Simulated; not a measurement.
# Formation energy of V_O(1) in NbInO₄

An O vacancy (V_O(1)) in NbInO₄ (P2/c), in a supercell of 48 atoms. The energies are LDA results of an electronic-structure code, at geometries from PBEsol. The number in brackets tells inequivalent sites apart, in the order of the run's input. Formation energies are given with chemical potentials of the pure elements. For O this is the O-rich limit, where the defect costs the most; other conditions shift all charge states alike. The solid line is the lowest formation energy, dotted lines continue each charge state, and the slope is the charge.

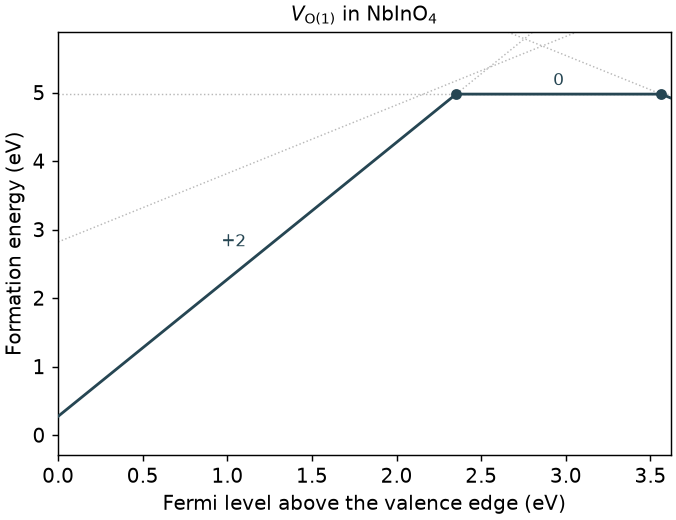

From the valence edge to the conduction edge the lowest charge state goes +2 → 0 → −1. The transition levels are ε(+2/0) = 2.35 eV and ε(0/−1) = 3.56 eV, counted from the valence edge. +1 is never the lowest state: the defect goes from +2 straight to 0, which is called negative-U behaviour. ε(0/−1) lies so close to a band edge that a cell of 48 atoms can't tell it from a shallow level.

Charge states from +2 to −1 were run. The corrections for finite cell size reach 0.19 eV. The gap of 3.62 eV is that of LDA, which is as a rule too small; with a hybrid functional levels can move by an eV or more too.

Values given without a source come from calculations.

Wall times in the study that this comes from, which may hold more runs than are used here, all on 4 threads of Arm Neoverse V2, shared host:

| run | level | formula | atoms | charge | k-mesh | cutoff | wall time |
| --- | --- | --- | --- | --- | --- | --- | --- |
| SCF | LDA, spin-polarised | Nb8In8O31 | 47 | -1 | 1×1×1 | 420 eV | 13 s |
| SCF | LDA | Nb8In8O31 | 47 | 0 | 1×1×1 | 420 eV | 4.9 s |
| SCF | LDA, spin-polarised | Nb8In8O31 | 47 | +1 | 1×1×1 | 420 eV | 13 s |
| SCF | LDA | Nb8In8O31 | 47 | +2 | 1×1×1 | 420 eV | 4.7 s |
| SCF | LDA | NbInO4 | 48 | 0 | 1×1×1 | 420 eV | 5.9 s |
| place-levels (post-processing) | LDA | Nb8In8O31 | 47 | 0 | – | – | 0.28 s |

Each time is that of one step. Some steps read the files of earlier runs, which need not all be listed here.
